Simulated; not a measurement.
## Single-point calculation of GaP

GaP (F-43m, 2 atoms in the cell), computed with DFT PBEsol, scalar-relativistic, plane waves, PAW, no spin polarisation.

The structure derives from an entry of the Crystallography Open Database. It belongs to a series of runs on one base structure; here: bands on a fine mesh, Fermi surface. Figures and captions count atoms from 1; the log counts them from 0 in places.

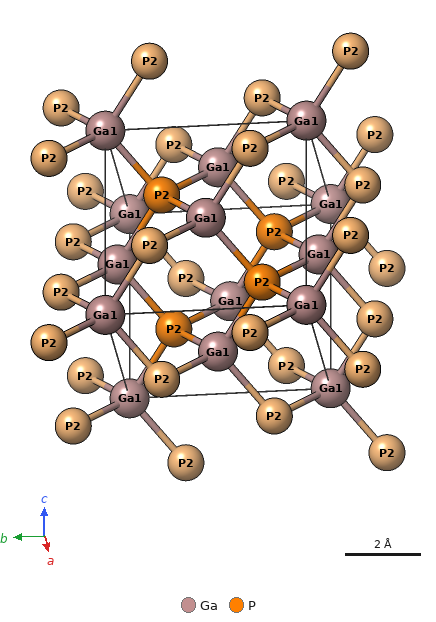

Figure 1. The structure as given in the input (ball-and-stick view of the cell 4 times as large as that of the calculation, set on its symmetry axes, seen at an oblique angle; neighbours outside the cell are drawn fainter; atoms are numbered from 1 in the order of the input). Near neighbours in the crystal (not all of them lie inside the picture): Ga has 4 P at 2.36 Å; P has 4 Ga at 2.36 Å.

**Input file**
```yaml
crystal:
  lattice:
    - [0.0, 2.7252500963, 2.7252500963]
    - [2.7252500963, 0.0, 2.7252500963]
    - [2.7252500963, 2.7252500963, 0.0]
  atoms:
    - { symbol: Ga, position: [0.0, 0.0, 0.0] }
    - { symbol: P, position: [0.75, 0.75, 0.75] }
basis:
  ecutwfc: 420
  ecutrho_ratio: 4
kpoints:
  mp_grid: { grid: [10, 10, 10] }
hamiltonian:
  xc: pbesol
scf:
  occupations: { method: gaussian, width: 0.05 }
output:
  forces: true
  stress: true
  eigenvalues: true
  eigenstates:
    nscf_kmesh: { grid: [20, 20, 20] }
    de_dk: true
    e_range: [-2.5, 3.98128012784]
  write_density: true
  write_potential: true
  elf: true
  volumetric_format: npy
```

Hardware: 4 threads of Arm Neoverse V1, 24 GiB of memory available, shared host.

Command:
```bash
dft run input.yaml --threads 4 --pin off --max-ram 9216MiB --backend cpu --events-out ev --progress --plain --runs-dir out
```

**The program's output**
```
Engine: dft, aarch64-unknown-linux-gnu
Pseudopotentials: kind: paw
Pseudopotential: Ga, paw, valence charge 13, recommended cutoff 420 eV (normal), Ga.paw
Pseudopotential: P, paw, valence charge 5, recommended cutoff 420 eV (normal), P.paw
Functional definition: PBEsol
  exchange = pbesol_x
  correlation = pbesol_c
Crystal: 2 atoms, lattice volume = 40.481 Å³
Basis set: ecut = 420 eV, 749 PW (Γ), exchange–correlation on 54×54×54 points (8 copies of the dense FFT grid, shifted against one another)
Bands: 13, of which v1, the nominal top of the filled ones, is band 9 counted from 1 (8 counted from 0)
Symmetry: 24 space group operations
Space group: F-43m (ITA 216), of the structure as read, at distance tolerance 3.4e-5 Å
k-points: 47 of 1000 (time reversal used)
Non-local potential: Ga, projectors of the file, l = 0: 2, l = 1: 2, l = 2: 3, l = 3: 1
Non-local potential: P, projectors of the file, l = 0: 2, l = 1: 2, l = 2: 2
PAW form: soft (Blöchl's): semilocal exchange-correlation on the pseudo side does not see the compensation charge
PAW frozen core: Ga, regenerated for the run's functional, and the local potential with it (the file was generated under x = pbe(κ = 0.804, μ = 0.2195149727645171), c = pbe(β = 0.06672455060314922))
PAW frozen core: P, regenerated for the run's functional, and the local potential with it (the file was generated under x = pbe(κ = 0.804, μ = 0.2195149727645171), c = pbe(β = 0.06672455060314922))
PAW one-centre angular grid: Ga, 590 points (default); XC on 64 Gauss nodes
PAW one-centre angular grid: P, 110 points (default); XC on 64 Gauss nodes
Initial density: superposition of atomic densities (neutral atoms: chi_scale 0, normalization atom), corrected by the library's trained network
Initial wavefunctions: pseudopotential atomic-orbital guess
Functional: x = pbesol(κ = 0.804, μ = 0.12345679012345678), c = pbesol(β = 0.046)
SCF iter   1: F=—  HF=-4484.061702 eV  |F-HF|=—  |Δ(HF+E_count)|=         —  Δρ=4.52e-3  dr2=1.35e-2  ethr=1.77e-3  ⟨swp⟩=6.3  Hψ=4050  notcnv=0
preconditioner: auto → none  [insulator: Δε(μ)=1.422 eV  Ē_g=15.433 eV  σ=0.050 eV  W_gap=1.00  n_scr=14 (ndim 8)  ℏωp=24.8 eV  f_vac=0.011  D(μ)=0.00/eV (n_scr^D=0)  ε∞_Penn≈3.6]
SCF iter   2: F=—  HF=-4484.056710 eV  |F-HF|=—  |Δ(HF+E_count)|=   4.99e-3  Δρ=1.73e-3  dr2=9.71e-4  ethr=7.49e-5  ⟨swp⟩=2.1  Hψ=1318  notcnv=0
SCF iter   3: F=—  HF=-4484.056547 eV  |F-HF|=—  |Δ(HF+E_count)|=   1.63e-4  Δρ=5.13e-4  dr2=1.21e-4  ethr=5.39e-6  ⟨swp⟩=2.0  Hψ=1044  notcnv=0
SCF iter   4: F=—  HF=-4484.056520 eV  |F-HF|=—  |Δ(HF+E_count)|=   2.70e-5  Δρ=2.54e-4  dr2=1.81e-5  ethr=6.70e-7  ⟨swp⟩=2.0  Hψ=1034  notcnv=0
SCF iter   5: F=—  HF=-4484.056529 eV  |F-HF|=—  |Δ(HF+E_count)|=   8.96e-6  Δρ=3.83e-5  dr2=3.22e-7  ethr=1.00e-7  ⟨swp⟩=2.0  Hψ=767  notcnv=0
SCF iter   6: F=—  HF=-4484.056531 eV  |F-HF|=—  |Δ(HF+E_count)|=   1.70e-6  Δρ=7.90e-6  dr2=1.43e-8  ethr=1.79e-9  ⟨swp⟩=2.4  Hψ=1134  notcnv=0
SCF iter   7: F=—  HF=-4484.056531 eV  |F-HF|=—  |Δ(HF+E_count)|=   6.11e-9  Δρ=1.26e-6  dr2=3.39e-10  ethr=7.93e-11  ⟨swp⟩=2.0  Hψ=1074  notcnv=0
SCF iter   8: F=-4484.056531 eV  HF=-4484.056531 eV  |F-HF|=2.73e-12  |Δ(HF+E_count)|=  4.82e-11  Δρ=1.12e-7  dr2=3.48e-12  ethr=1.00e-12  ⟨swp⟩=5.8  Hψ=3561  notcnv=0
SCF 1 converged in 8 iterations: F = -4484.056531 eV  dr2 = 3.48e-12
  greatest PAW one-centre occupation: 0.994 electrons in one spin orbital (limit 2), on the Ga atom at site 0 (counted from 0), in its partial waves of l = 2
```

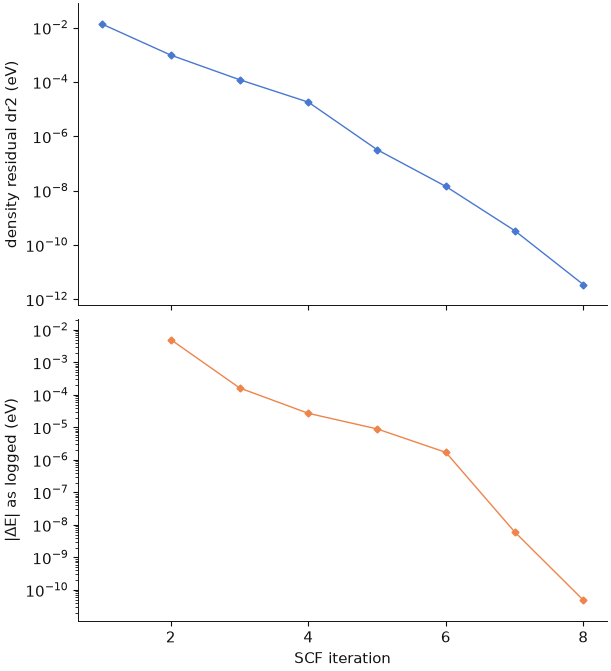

Figure 2. Convergence of the self-consistent field: density residual dr2 and size of the energy change against the SCF iteration. The residual falls at every step.

```
NSCF: frozen V_eff on 256 k-points
SCF converged after 8 iterations
Free energy (F): -4484.056531 eV
Harris-Foulkes:  -4484.056531 eV  (|F-HF|=2.73e-12)
Internal energy: -4484.056531 eV  (E = F + TS)
E sigma→0 (E₀):  -4484.056531 eV
Fermi energy:    7.733765 eV
--- Per-component energies (eV) ---
  E_band       = -60.320444
  E_kinetic    = 186.075237
  E_local      = -2201.744182  (includes V_loc(G=0)·N_el)
  E_nonlocal   = 460.085630
  E_hartree    = 1016.578560
  E_xc         = -129.648605
  E_vxc        = -118.981500  (∫ρ·V_xc dr)
  E_paw        = -2503.667241  (= ΣΔE_a)
  E_vpaw       = -418.912568  (= ΣTr[D̂ρ^β])
  E_aug_tail   = -0.000107  (compensation charges beyond the density's cutoff)
  E_ewald      = -1312.644897
  E_core_change = 0.909074  (= ΣΔE_core)
  E_smearing   = -0.000000  (= −TS)
  E_closure    = 0.000000  (closes the sum)
  Σ components = -4484.056531   (vs F -4484.056531, Δ=0.00e0)
--- Forces (eV/Å), atoms counted from 1 ---
  atom   1  Ga    -0.00000000    -0.00000000     0.00000000
  atom   2  P      0.00000000    -0.00000000    -0.00000000
  max |Σ_I F_I| component: 7.40e-17 eV/Å
--- Stress (GPa, compression-positive) ---
       -0.553519       0.000000      -0.000000
        0.000000      -0.553519       0.000000
       -0.000000       0.000000      -0.553519
  P = ⅓ Tr σ = -0.5535 GPa (-5.535 kbar)
--- Band table (eV; the first three rows and the last of 47) ---
  k-point 0: bands = ["-7.5590", "-7.5590", "-7.5590", "-7.4589", "-7.4589", "-5.5261", "6.9937", "6.9937", "6.9937", "8.7379", "10.8126", "10.8126", "10.8126"]
  k-point 1: bands = ["-7.5681", "-7.5559", "-7.5559", "-7.4590", "-7.4590", "-5.3954", "5.7883", "6.8366", "6.8366", "9.3197", "11.0516", "11.0516", "11.1281"]
  k-point 2: bands = ["-7.5903", "-7.5483", "-7.5483", "-7.4585", "-7.4585", "-5.0162", "3.9685", "6.4978", "6.4978", "9.2372", "11.5116", "11.5116", "12.4442"]
  k-point 46: bands = ["-7.6595", "-7.5175", "-7.4988", "-7.4767", "-7.4483", "-2.4442", "0.3782", "3.4439", "3.5789", "10.9718", "11.1773", "13.7103", "13.7229"]
--- Fermi surface from the table of eigenstates not read: on its mesh, or on one of the eight of every second point, the electrons fill whole bands (an insulator's do; a metal wants a denser output.eigenstates.nscf_kmesh) ---
```

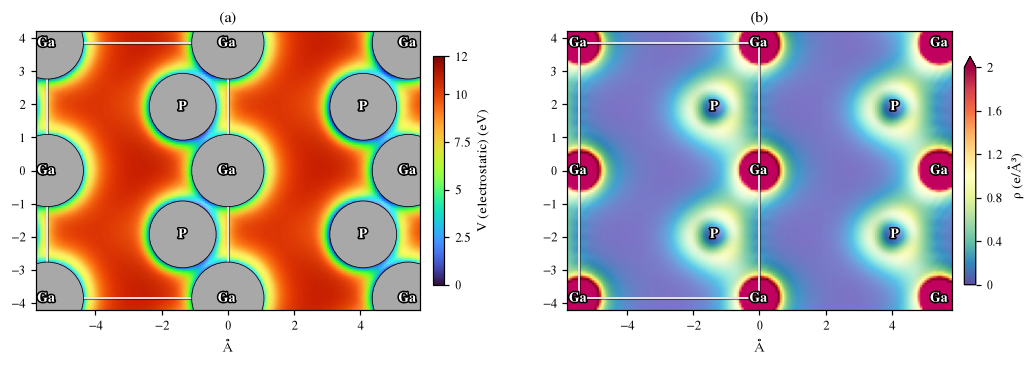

Figure 3. (a) electrostatic potential (local pseudopotential plus Hartree) felt by an electron; (b) valence pseudo-density on the (110) plane of the conventional cell. Grey discs, where drawn, cover atomic cores. Atoms in the plane: Ga and P. Ga–P (2.36 Å): ρ at the midpoint is about 0.55 e/Å³. Away from the nuclei the density in this plane falls to 0.02 e/Å³ at its lowest. Outside the cores the potential energy rises away from the atoms and is highest about 2.4 Å from the nearest atoms; outside the discs it spans about 10 eV, and its zero is arbitrary. Core electrons are frozen (PAW), so the fields are smoothed inside the atomic spheres.

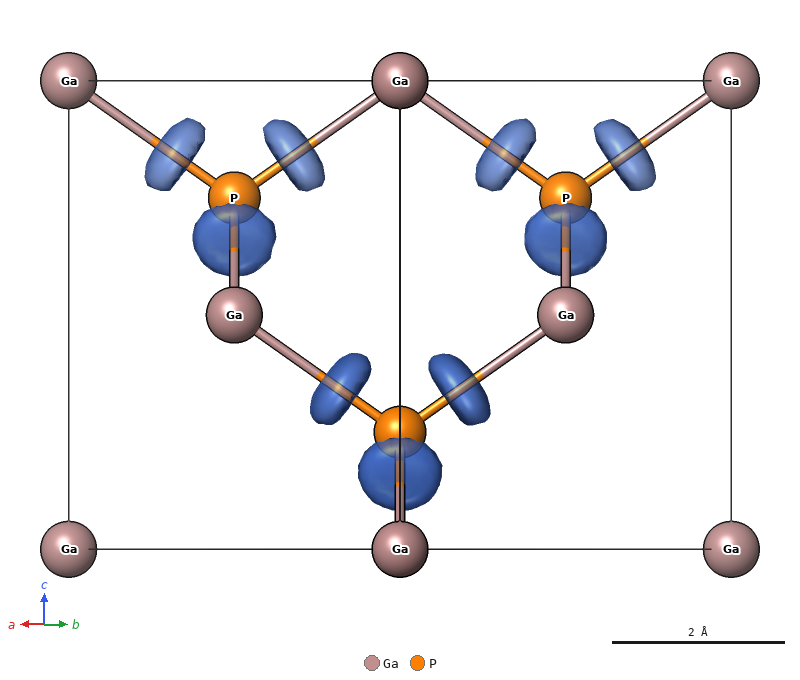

Figure 4. Isosurface of the electron localisation function at 0.85 (blue), seen along [110]. Only the valence region is drawn (cores and ρ < 0.01 e/Å³ removed). Sticks mark near contacts. The outline is the cell set on symmetry axes. The ELF exceeds this value in 16 lobes of the valence shell of P pointing towards Ga, counted in one cell of 8 atoms. Along the contacts the grid gives the following. Ga–P (2.36 Å): the ELF is about 0.75 at the midpoint.

**Summary**

| quantity | value |
| --- | --- |
| outcome | converged |
| space group (tolerance 0.01 Å) | F-43m (216) |
| electrons treated | 18 |
| free energy | −4484.0565 eV |
| Fermi energy | 7.734 eV |
| gap on the k-point mesh | 1.48 eV |
| pressure | −0.55 GPa |
| largest force (length of the vector) | under 0.001 eV/Å |
| wall time | 3.7 s (CPU time 14 s) |
| peak memory | 0.38 GiB |
